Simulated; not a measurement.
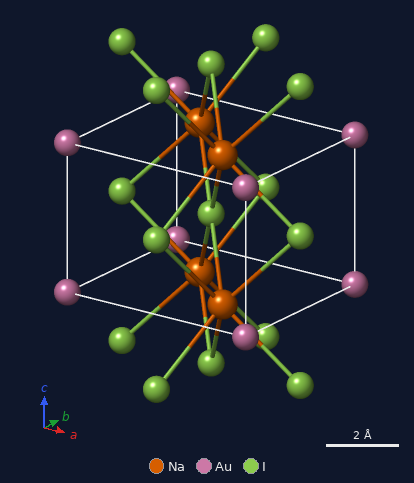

Ball-and-stick representation of a periodic structure, projected slightly off an axis. The box is the conventional unit cell; atoms on or close to its faces, edges and corners are drawn wherever they repeat. Some atoms of the next cells are drawn as well. Cell: a = 8.13 Å, b = 8.13 Å, c = 4.27 Å, α = 90.00°, β = 90.00°, γ = 120.00°.

Its origin is a structure type filled with these elements by a generator (whether the compound takes this form wasn't checked). Earlier steps of the study, as a rule a relaxation of our own, may have changed the cell and positions, so they can lie some per cent off the listed ones. It was run through an electronic-structure code as a DFT input.

> Describe the crystal.

The stoichiometry is Na2AuI3. It belongs to space group P6/mmm (No. 191) and has a primitive hexagonal lattice. Prototype: CeCo₃B₂ type. With Z = 1, the cell contains 2 Na, 1 Au, 3 I. Around each Na lie six I in a trigonal prismatic arrangement at about 3.2 Å. Each I atom has four Na in a distorted square planar arrangement at about 3.2 Å around it. The bonds build a three-dimensional framework; Au atoms get no bond from the drawing's distance rule.

All computed values are from DFT PBE, scalar-relativistic, plane waves, PAW. Settings: a basis cut at 420 eV, a 6×6×10 k-point mesh, Gaussian smearing of 0.1 eV, no spin polarisation.

> Does it come out as a metal, or with a gap?

A metal: bands cross the Fermi level.

> How are the electrons shared out in a Bader analysis?

Na +0.85 e; Au +0.13 e; I -0.61 e.

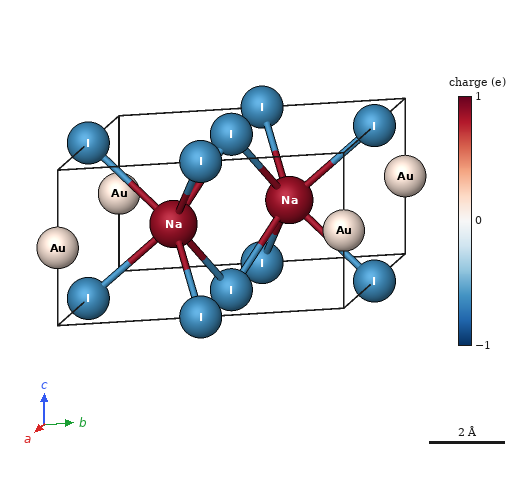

The atoms coloured by those charges. The run's cell of 6 atoms is drawn, so axes and origin can differ from the first picture.

> Are forces and stress small enough to call this relaxed?

Yes. All forces vanish to within 0.01 eV/Å. The pressure is 0.0 GPa, close to zero.

The PBE single point behind this (6 atoms in its input) took 4.5 min on one thread of Arm Neoverse N1, with a peak memory of 1.2 GiB. Launch command: `dft run input.yaml --threads 1 --pin off --max-ram 2560MiB --backend cpu --events-out ev --progress --plain --runs-dir out`. The host was shared with other jobs. The program was a development build.
